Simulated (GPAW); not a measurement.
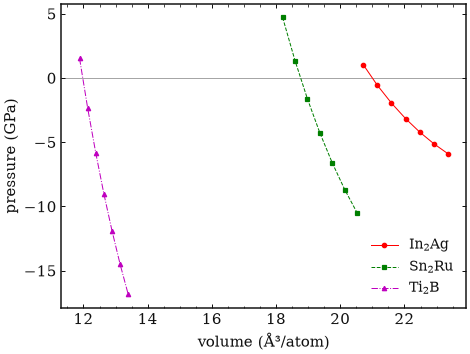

The plot gives the computed pressure against volume, with one curve for each compound, for In₂Ag, Sn₂Ru and Ti₂B (all in space group I4/mcm (No. 140)).

Calculation (GPAW 26.7.0): PAW DFT in plane waves, on a grid or in atomic orbitals, no spin polarisation; energies at scaled volumes of the given cell, shape and fractions fixed, counted from the fit's minimum, third-order Birch-Murnaghan fit. Level: LDA.

- occupations: Fermi–Dirac
- smearing width: 0.05 eV
- potentials: GPAW PAW data sets (gpaw data 1.2.1)

Settings that differ: In2Ag: wave cutoff 600 eV, k mesh 4×4×4; Sn2Ru: wave cutoff 600 eV, k mesh 4×4×4; Ti2B: wave cutoff 800 eV, k mesh 5×5×5.

### Order the curves by fitted equilibrium volume, smallest first.

Ti₂B 12.004, Sn₂Ru 18.773, In₂Ag 21.009 Å³/atom.

### Order the curves by fitted bulk modulus, smallest first.

In₂Ag 74.7, Sn₂Ru 145.2, Ti₂B 183.9 GPa.

Keep in mind: coarse k mesh; shape and atomic fractions are frozen while scaling, which makes layered, chain and framework solids too stiff.

The computed values:

In₂Ag:
| volume (Å³/atom) | pressure (GPa) |
| --- | --- |
| 20.71 | 1.05 |
| 21.15 | −0.56 |
| 21.59 | −1.95 |
| 22.03 | −3.16 |
| 22.48 | −4.21 |
| 22.92 | −5.12 |
| 23.36 | −5.90 |

Sn₂Ru:
| volume (Å³/atom) | pressure (GPa) |
| --- | --- |
| 18.20 | 4.72 |
| 18.59 | 1.35 |
| 18.98 | −1.63 |
| 19.37 | −4.28 |
| 19.75 | −6.62 |
| 20.14 | −8.69 |
| 20.53 | −10.51 |

Ti₂B:
| volume (Å³/atom) | pressure (GPa) |
| --- | --- |
| 11.88 | 1.53 |
| 12.13 | −2.34 |
| 12.38 | −5.84 |
| 12.64 | −9.02 |
| 12.89 | −11.89 |
| 13.14 | −14.50 |
| 13.39 | −16.85 |

Run times: 3 timed runs behind this (LDA equation of state; inputs of 6 atoms) needed 6.9 to 9 min of wall time each, on one thread of AMD EPYC 7R43 (Zen 3) or Arm Neoverse V2. The hosts were shared with other jobs, which can slow a run.
